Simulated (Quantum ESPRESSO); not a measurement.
## LaCrAsO: which magnetic order is lowest

Wanted: the moments of LaCrAsO and the energy of each order that was tried.

Program: Quantum ESPRESSO 7.5. Level of theory: PBE; plane waves with GBRV 1.5 PBE potentials, no spin-orbit coupling. Results are calculated unless marked as measured.

### Step 1. The structure

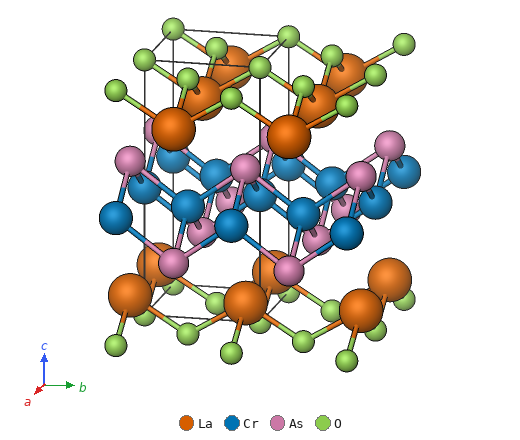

The cell as given, slightly off an axis (lanthanum orange, chromium blue, arsenic pink, oxygen green). 2×2×1 cells are drawn. Some periodic images of atoms are drawn too.

Coordinates:

```cif
data_structure
_symmetry_space_group_name_H-M 'P 1'
_symmetry_Int_Tables_number 1
_cell_length_a 4.0412
_cell_length_b 4.0412
_cell_length_c 8.9863
_cell_angle_alpha 90.000
_cell_angle_beta 90.000
_cell_angle_gamma 90.000
_cell_volume 146.76
loop_
_atom_site_label
_atom_site_type_symbol
_atom_site_fract_x
_atom_site_fract_y
_atom_site_fract_z
_atom_site_occupancy
La1 La 0.50000 0.00000 0.13650 1
La2 La 0.00000 0.50000 0.86350 1
Cr3 Cr 0.00000 0.00000 0.50000 1
Cr4 Cr 0.50000 0.50000 0.50000 1
As5 As 0.50000 0.00000 0.66250 1
As6 As 0.00000 0.50000 0.33750 1
O7 O 0.00000 0.00000 0.00000 1
O8 O 0.50000 0.50000 0.00000 1
```

The cell comes from the Crystallography Open Database.

### Step 2. Start 1: ferro ++

The signs are those of the starting moments on the seeded atoms, the atoms that are given a moment.

pw.in reads:

```
&CONTROL
  calculation = 'scf'
  prefix = 'pwscf'
  outdir = './tmp'
  pseudo_dir = './pseudo'
  disk_io = 'nowf'
/
&SYSTEM
  ibrav = 0
  celldm(1) = 8
  nat = 8
  ntyp = 4
  ecutwfc = 40
  ecutrho = 280
  nbnd = 51
  occupations = 'smearing'
  smearing = 'fd'
  degauss = 0.00367493
  nspin = 2
  starting_magnetization(1) = 0
  starting_magnetization(2) = 0.1786
  starting_magnetization(3) = 0
  starting_magnetization(4) = 0
/
&ELECTRONS
  conv_thr = 1.6d-08
  electron_maxstep = 150
  mixing_beta = 0.3
/
ATOMIC_SPECIES
La    138.9055 la_pbe_v1.uspp.F.UPF
Cr     51.9961 cr_pbe_v1.5.uspp.F.UPF
As     74.9216 as_pbe_v1.uspp.F.UPF
O      15.9990 o_pbe_v1.2.uspp.F.UPF
CELL_PARAMETERS alat
   0.9545951518547    0.0000000000000    0.0000000000000
   0.0000000000000    0.9545951518547    0.0000000000000
   0.0000000000000    0.0000000000000    2.1227057342156
ATOMIC_POSITIONS crystal
La      0.5000000000    0.0000000000    0.1365000000
La      0.0000000000    0.5000000000    0.8635000000
Cr      0.0000000000    0.0000000000    0.5000000000
Cr      0.5000000000    0.5000000000    0.5000000000
As      0.5000000000    0.0000000000    0.6625000000
As      0.0000000000    0.5000000000    0.3375000000
O       0.0000000000    0.0000000000    0.0000000000
O       0.5000000000    0.5000000000    0.0000000000
K_POINTS automatic
8 8 4 0 0 0
```

Command:

```bash
OMP_NUM_THREADS=1 mpirun -n 4 pw.x -nk 4 -in pw.in > pw.out
```

The program printed:

```text
Program PWSCF v.7.5 starts

     Message from routine setup:
     using ibrav=0 with symmetry is DISCOURAGED, use correct ibrav instead

     K-points division:     npool     =       4
     Subspace diagonalization in iterative solution of the eigenvalue problem:

     G-vector sticks info
     --------------------
     sticks:   dense  smooth     PW     G-vecs:    dense   smooth      PW
     Sum        1305     749    221                78387    33913    5601

     Using Slab Decomposition

     bravais-lattice index     =            0
     lattice parameter (alat)  =       8.0000  a.u.
     unit-cell volume          =     990.3717 (a.u.)^3
     number of atoms/cell      =            8
     number of atomic types    =            4
     number of electrons       =        72.00
     number of Kohn-Sham states=           51
     kinetic-energy cutoff     =      40.0000  Ry
     charge density cutoff     =     280.0000  Ry
     scf convergence threshold =      1.6E-08
     mixing beta               =       0.3000
     number of iterations used =            8  plain     mixing
     Exchange-correlation= SLA  PW   PBE  PBE
                           (   1   4   3   4   0   0   0)

     celldm(1)=   8.000000  celldm(2)=   0.000000  celldm(3)=   0.000000
     celldm(4)=   0.000000  celldm(5)=   0.000000  celldm(6)=   0.000000

     crystal axes: (cart. coord. in units of alat)
               a(1) = (   0.954595   0.000000   0.000000 )
               a(2) = (   0.000000   0.954595   0.000000 )
               a(3) = (   0.000000   0.000000   2.122706 )

     reciprocal axes: (cart. coord. in units 2 pi/alat)
               b(1) = (  1.047565  0.000000  0.000000 )
               b(2) = (  0.000000  1.047565  0.000000 )
               b(3) = (  0.000000  0.000000  0.471097 )

     PseudoPot. # 1 for La read from file:
     la_pbe_v1.uspp.F.UPF
     Pseudo is Ultrasoft + core correction, Zval = 11.0
     Generated by new atomic code, or converted to UPF format
     Using radial grid of  995 points,  8 beta functions with:
                l(1) =   0
                l(2) =   0
                l(3) =   1
                l(4) =   1
                l(5) =   2
                l(6) =   2
                l(7) =   3
                l(8) =   3
     Q(r) pseudized with  8 coefficients,  rinner =    1.700   1.700   1.700
                                                       1.700   1.700   1.700
                                                       1.700

     PseudoPot. # 2 for Cr read from file:
     cr_pbe_v1.5.uspp.F.UPF
     Pseudo is Ultrasoft + core correction, Zval = 14.0
     Generated by new atomic code, or converted to UPF format
     Using radial grid of  857 points,  6 beta functions with:
                l(1) =   0
                l(2) =   0
                l(3) =   1
                l(4) =   1
                l(5) =   2
                l(6) =   2
     Q(r) pseudized with  8 coefficients,  rinner =    0.950   0.950   0.950
                                                       0.950   0.950

     PseudoPot. # 3 for As read from file:
     as_pbe_v1.uspp.F.UPF
     Pseudo is Ultrasoft + core correction, Zval =  5.0
     Generated by new atomic code, or converted to UPF format
     Using radial grid of  875 points,  6 beta functions with:
                l(1) =   0
                l(2) =   0
                l(3) =   1
                l(4) =   1
                l(5) =   2
                l(6) =   2
     Q(r) pseudized with  8 coefficients,  rinner =    1.300   1.300   1.300
                                                       1.300   1.300

     PseudoPot. # 4 for O  read from file:
     o_pbe_v1.2.uspp.F.UPF
     Pseudo is Ultrasoft + core correction, Zval =  6.0
     Generated by new atomic code, or converted to UPF format
     Using radial grid of  737 points,  5 beta functions with:
                l(1) =   0
                l(2) =   0
                l(3) =   1
                l(4) =   1
                l(5) =   2
     Q(r) pseudized with  8 coefficients,  rinner =    0.900   0.900   0.900
                                                       0.900   0.900

     atomic species   valence    mass     pseudopotential
     La               11.00   138.90550     La( 1.00)
     Cr               14.00    51.99610     Cr( 1.00)
     As                5.00    74.92160     As( 1.00)
     O                 6.00    15.99900     O ( 1.00)

     Starting magnetic structure
     atomic species   magnetization
     La              0.000
     Cr              0.179
     As              0.000
     O               0.000

     16 Sym. Ops., with inversion, found ( 8 have fractional translation)

   Cartesian axes

     site n.     atom                  positions (alat units)
         1        La     tau(   1) = (   0.4772976   0.0000000   0.2897493  )
         2        La     tau(   2) = (   0.0000000   0.4772976   1.8329564  )
         3        Cr     tau(   3) = (   0.0000000   0.0000000   1.0613529  )
         4        Cr     tau(   4) = (   0.4772976   0.4772976   1.0613529  )
         5        As     tau(   5) = (   0.4772976   0.0000000   1.4062925  )
         6        As     tau(   6) = (   0.0000000   0.4772976   0.7164132  )
         7        O      tau(   7) = (   0.0000000   0.0000000   0.0000000  )
         8        O      tau(   8) = (   0.4772976   0.4772976   0.0000000  )

     number of k points=    45  Fermi-Dirac smearing, width (Ry)=  0.0037
                       cart. coord. in units 2pi/alat
        k(    1) = (   0.0000000   0.0000000   0.0000000), wk =   0.0039062
        k(    2) = (   0.0000000   0.0000000   0.1177742), wk =   0.0078125
        k(    3) = (   0.0000000   0.0000000  -0.2355484), wk =   0.0039062
        k(    4) = (   0.0000000   0.1309456   0.0000000), wk =   0.0156250
        k(    5) = (   0.0000000   0.1309456   0.1177742), wk =   0.0312500
        [... 40 further k-points ...]

     Dense  grid:    78387 G-vectors     FFT dimensions: (  48,  48,  96)

     Smooth grid:    33913 G-vectors     FFT dimensions: (  32,  32,  72)

     Check: negative core charge=   -0.000002
     Generating pointlists ...
     new r_m :   0.2303 (alat units)  1.8426 (a.u.) for type    1
     new r_m :   0.2429 (alat units)  1.9434 (a.u.) for type    2
     new r_m :   0.2429 (alat units)  1.9434 (a.u.) for type    3
     new r_m :   0.2303 (alat units)  1.8426 (a.u.) for type    4

     Initial potential from superposition of free atoms

     starting charge      69.9353, renormalised to      72.0000

     negative rho (up, down):  7.360E-02 7.308E-02
     Starting wfcs are   76 randomized atomic wfcs

     Self-consistent Calculation

     iteration #  1     ecut=    40.00 Ry     beta= 0.30
     Davidson diagonalization with overlap
     ethr =  1.00E-02,  avg # of iterations =  5.4

     negative rho (up, down):  7.084E-02 7.078E-02

     total energy              =    -668.16107054 Ry
     estimated scf accuracy    <      72.79350135 Ry

     total magnetization       =     1.89 Bohr mag/cell
     absolute magnetization    =     2.40 Bohr mag/cell

     iteration #  2     ecut=    40.00 Ry     beta= 0.30
     Davidson diagonalization with overlap
     ethr =  1.00E-02,  avg # of iterations =  7.5

     negative rho (up, down):  9.057E-04 1.019E-03

     total energy              =    -689.08666047 Ry
     estimated scf accuracy    <     380.94324694 Ry

     total magnetization       =     1.45 Bohr mag/cell
     absolute magnetization    =     1.50 Bohr mag/cell

     iteration #  3     ecut=    40.00 Ry     beta= 0.30
     Davidson diagonalization with overlap
     ethr =  1.00E-02,  avg # of iterations =  6.1

     negative rho (up, down):  8.866E-03 1.100E-02

     total energy              =    -702.20402350 Ry
     estimated scf accuracy    <      54.41764678 Ry

     total magnetization       =     0.32 Bohr mag/cell
     absolute magnetization    =     0.34 Bohr mag/cell

     [... further iterations left out ...]

     iteration # 25     ecut=    40.00 Ry     beta= 0.30
     Davidson diagonalization with overlap
     ethr =  3.57E-09,  avg # of iterations =  3.6

     negative rho (up, down):  4.850E-02 5.438E-02

     total energy              =    -702.00840555 Ry
     estimated scf accuracy    <       0.00000056 Ry

     total magnetization       =     4.81 Bohr mag/cell
     absolute magnetization    =     5.44 Bohr mag/cell

     iteration # 26     ecut=    40.00 Ry     beta= 0.30
     Davidson diagonalization with overlap
     ethr =  7.74E-10,  avg # of iterations =  4.0

     negative rho (up, down):  4.850E-02 5.437E-02

     total energy              =    -702.00840587 Ry
     estimated scf accuracy    <       0.00000019 Ry

     total magnetization       =     4.81 Bohr mag/cell
     absolute magnetization    =     5.44 Bohr mag/cell

     iteration # 27     ecut=    40.00 Ry     beta= 0.30
     Davidson diagonalization with overlap
     ethr =  2.69E-10,  avg # of iterations =  4.0

     negative rho (up, down):  4.850E-02 5.437E-02

     total energy              =    -702.00840597 Ry
     estimated scf accuracy    <       0.00000004 Ry

     total magnetization       =     4.81 Bohr mag/cell
     absolute magnetization    =     5.44 Bohr mag/cell

     iteration # 28     ecut=    40.00 Ry     beta= 0.30
     Davidson diagonalization with overlap
     ethr =  5.86E-11,  avg # of iterations =  4.0

     negative rho (up, down):  4.851E-02 5.437E-02

     Magnetic moment per site  (integrated on atomic sphere of radius R)
     atom   1 (R=0.230)  charge=  6.1732  magn= -0.0027
     atom   2 (R=0.230)  charge=  6.1732  magn= -0.0027
     atom   3 (R=0.243)  charge= 12.1288  magn=  2.2408
     atom   4 (R=0.243)  charge= 12.1288  magn=  2.2408
     atom   5 (R=0.243)  charge=  2.8693  magn= -0.0868
     atom   6 (R=0.243)  charge=  2.8693  magn= -0.0868
     atom   7 (R=0.230)  charge=  6.2797  magn=  0.0008
     atom   8 (R=0.230)  charge=  6.2797  magn=  0.0008

     End of self-consistent calculation

     [... lines left out ...]
     the Fermi energy is    11.7370 ev

!    total energy              =    -702.00840598 Ry
     estimated scf accuracy    <          6.2E-09 Ry
     smearing contrib. (-TS)   =      -0.00222111 Ry
     internal energy E=F+TS    =    -702.00618487 Ry

     The total energy is F=E-TS. E is the sum of the following terms:
     one-electron contribution =    -268.31370683 Ry
     hartree contribution      =     169.97579279 Ry
     xc contribution           =    -221.81731258 Ry
     ewald contribution        =    -381.85095826 Ry

     total magnetization       =     4.81 Bohr mag/cell
     absolute magnetization    =     5.44 Bohr mag/cell

     convergence has been achieved in  28 iterations

=------------------------------------------------------------------------------=
   JOB DONE.
=------------------------------------------------------------------------------=
```

Run time: 4 min. Hardware: 4 MPI ranks of Intel Xeon Platinum 8375C at 2.90GHz (Ice Lake), shared host; peak memory 1.6 GiB; 16 min of CPU time.

Spin moment in the atom's sphere by atom:

```tsv
atom	spin moment in the atom's sphere (μB)
La1	0.00
La2	0.00
Cr3	2.24
Cr4	2.24
As5	-0.09
As6	-0.09
O7	0.00
O8	0.00
```

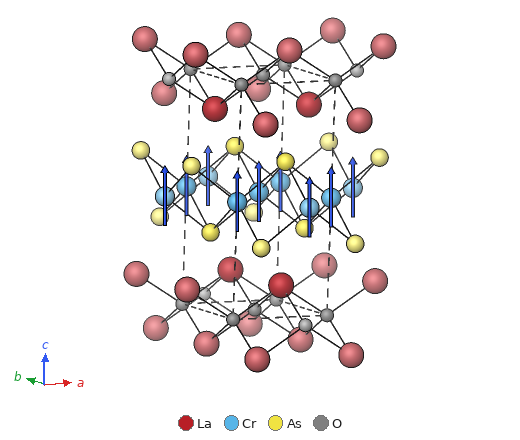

Spin moment in the atom's sphere as arrows, the longest 2.24 μB. Up and down stand for the sign. Arrows give size and sign along the axis of quantisation, drawn up and down the page. Some periodic images of atoms are drawn too.

This step gave:

```
smearing term TS       : 0.03022 eV
magnetization          : 4.808 μB
absolute magnetization : 5.437 μB
final state            : ferromagnetic
```

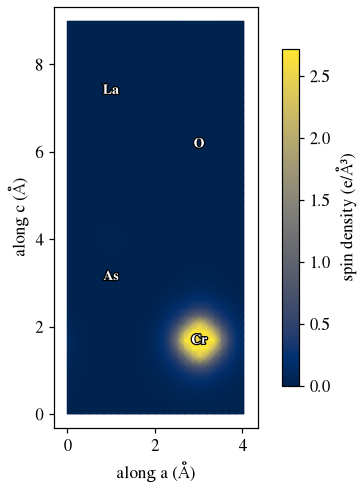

Spin density in the ac plane at fractional y = 0.000, with atoms of La and Cr and As and O within 0.2 Å of it. The map starts off the cell's origin, so that atoms lie inside it.

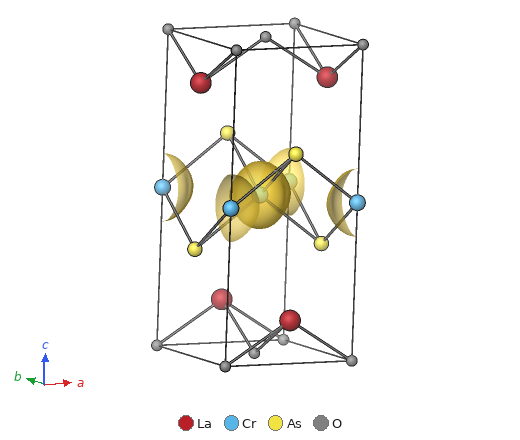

Surface of spin density = 0.18 e/Å³, which holds about 70 % of the integral of its size.

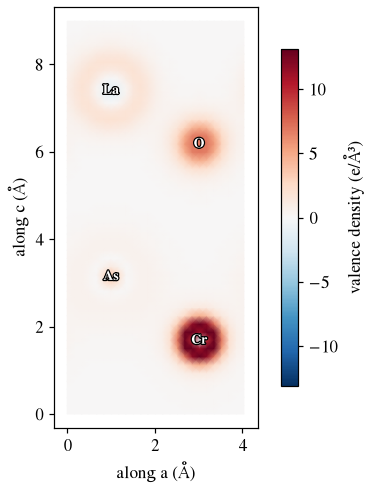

Valence density in the ac plane at fractional y = 0.000, with atoms of La and Cr and As and O within 0.2 Å of it. It is the smooth field of the valence electrons, not physical close to the nuclei. The map starts off the cell's origin, so that atoms lie inside it.

[end of part 1 of 2]

[Logs and program files are shortened in this print: banners, set-up blocks, solver, clock and traceback lines can be left out without a mark of their own.]

[Logs are printed without paths, hosts, clocks, repeated set-up lines and the standing remarks that a program may print on its own settings, such as how far it seeks lower states.]

[Hosts, paths, dates, database ids (printed as entryN), source tags and the programs' standing remarks are cut or masked in the printed files.]

[Where a cell is said to come from a database of computed structures, the database is the Materials Project.]
